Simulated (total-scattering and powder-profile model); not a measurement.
# LiVS₂: how vibrations blur the distances

LiVS₂ (space group R3̄m, No. 166), a = 3.505 Å and c = 17.945 Å (computed by DFT). G(r) was computed for neutrons from the same positions with three strengths of thermal motion, and cut at Q = 40 Å⁻¹.

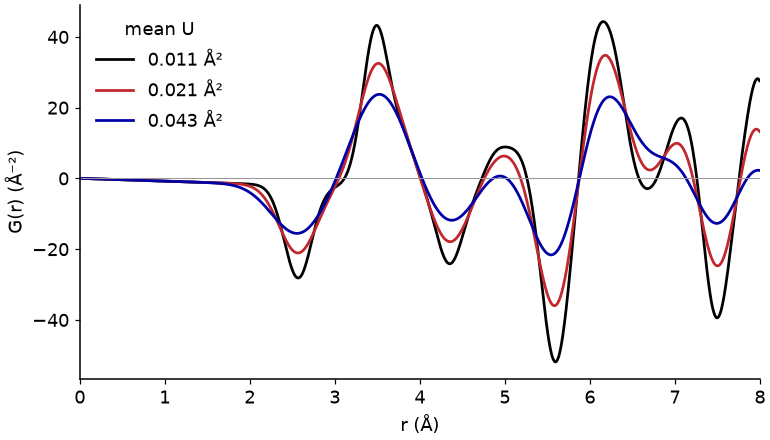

The highest peak shown, at 6.16 Å, sinks from 44.3 to 23.1 Å⁻² as the mean square displacement of the atoms (along one direction) goes from 0.011 to 0.043 Å². A pair's distance spreads by the displacements of both atoms, so its peak has the variance Uᵢ + Uⱼ; the number of pairs, and with it the area, stays. In this model the atoms move independently. Real neighbours move partly together, which keeps the first peaks sharper. The run says nothing on whether this crystal structure is the stable one.
